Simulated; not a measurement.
Run report: GeNH5 (charge −2), single-point calculation

GeNH5 (Ge(NH2)H3), charge −2, computed with UKS B3LYP/6-31G.

Some settings of this run were made unusual or wrong on purpose. The geometry comes from this level: r2SCAN-D4/def2-TZVP. Figures and captions count atoms from 1; the log counts them from 0 in places.

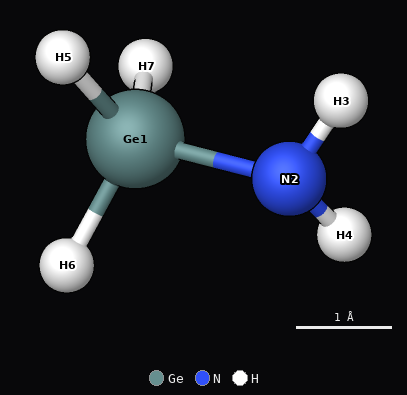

Figure 1. The input geometry (ball-and-stick view, seen at a tilt; atoms are numbered from 1 in the order of the input). Sticks mark near contacts.

Input file:
```yaml
crystal:
  periodic: [false, false, false]
  atoms:
    - {symbol: Ge, position_ang: [0.010748, 0.020134, -0.696073]}
    - {symbol: N, position_ang: [0.129008, 0.240302, 1.134368]}
    - {symbol: H, position_ang: [0.661036, -0.496367, 1.583633]}
    - {symbol: H, position_ang: [-0.778468, 0.276939, 1.584458]}
    - {symbol: H, position_ang: [1.447487, 0.012517, -1.229141]}
    - {symbol: H, position_ang: [-0.770624, 1.224023, -1.233233]}
    - {symbol: H, position_ang: [-0.699177, -1.277546, -1.144013]}
basis:
  gaussian: {orbitals: 6-31G, fitting: {mean_field: cc-pVTZ-jkfit}, nuclear_model: gaussian}
total_charge: -2
magnetization: {spin_polarized: true, initial_magnetization: 0}
hamiltonian: {xc: {name: B3LYP}}
output: {forces: true}
```

Hardware: 2 threads of Intel Xeon @ 2.50GHz, 180 GiB of memory available, shared host.

Launched with:
```bash
dft run in.yaml --threads 2 --pin off --events-out ev --progress --plain --max-ram 4352MiB
```

Log:
```
Functional definition: B3LYP
  name "B3LYP"
  cite "Stephens, Devlin, Chabalowski & Frisch, J. Phys. Chem. 98, 11623 (1994) doi:10.1021/j100096a001"
  cite "Becke, Phys. Rev. A 38, 3098 (1988) doi:10.1103/PhysRevA.38.3098"
  cite "Lee, Yang & Parr, Phys. Rev. B 37, 785 (1988) doi:10.1103/PhysRevB.37.785"
  cite "Vosko, Wilk & Nusair, Can. J. Phys. 58, 1200 (1980) doi:10.1139/p80-159"
  parameter a0 = 0.2
  parameter ax = 0.72
  parameter ac = 0.81
  exchange = (1 - a0 - ax)*slater_x + ax*b88_x + a0*exact_x
  correlation = (1 - ac)*vwn_rpa_c + ac*lyp_c
436 factors; integrals over basis functions are off by at most 2.6e-2 eV
mean field evaluation 1: about -58064.9607 eV, gradient 2.8e1 eV
mean field evaluation 2: about -58056.1262 eV, gradient 5.0e1 eV
mean field evaluation 4: about -58070.6120 eV, gradient 3.7e0 eV
mean field evaluation 8: about -58070.6556 eV, gradient 3.2e-2 eV
mean field evaluation 16: about -58070.1279 eV, gradient 2.2e0 eV
mean field -58070.65561461 eV, -2134.0572321327 hartree, gradient 7.9e-6 eV, S^2 0.000000; 3 other end points of the search recorded, 0 dependent functions left out
the calculation of the forces begins
reference -58070.65586804 eV, -2134.0572414460 hartree; 23, 23 occupied and 25, 25 virtual orbitals, 436 factors
Total energy: -58070.65586804 eV, -2134.0572414460 hartree
Atom 0 at     0.010748     0.020134    -0.696073 Å, force    -0.435135    -0.779172    -1.122142 eV/Å
Atom 1 at     0.129008     0.240302     1.134368 Å, force     1.019933     1.883013     0.929226 eV/Å
Atom 2 at     0.661036    -0.496367     1.583633 Å, force     0.951138    -1.229941     0.474660 eV/Å
Atom 3 at    -0.778468     0.276939     1.584458 Å, force    -1.547596     0.114530     0.469990 eV/Å
Atom 4 at     1.447487     0.012517    -1.229141 Å, force     0.574560    -0.028329    -0.048302 eV/Å
Atom 5 at    -0.770624     1.224023    -1.233233 Å, force    -0.332561     0.467824    -0.053485 eV/Å
Atom 6 at    -0.699177    -1.277546    -1.144013 Å, force    -0.230340    -0.427925    -0.649947 eV/Å
Dipole moment:    -0.008366    -0.018287     0.253102 e Å
```

Outcome:

| quantity | value |
| --- | --- |
| outcome | converged |
| total energy | −58070.6559 eV |
| SCF solution under orbital rotations | stable |
| largest force (length of the vector) | 2.334 eV/Å |
| wall time | 2.3 s (CPU time 4 s) |
| peak memory | 0.13 GiB |

What went wrong:

The input was spoiled on purpose: charge. The program still converged, but the numbers can't be taken as results for the intended system.
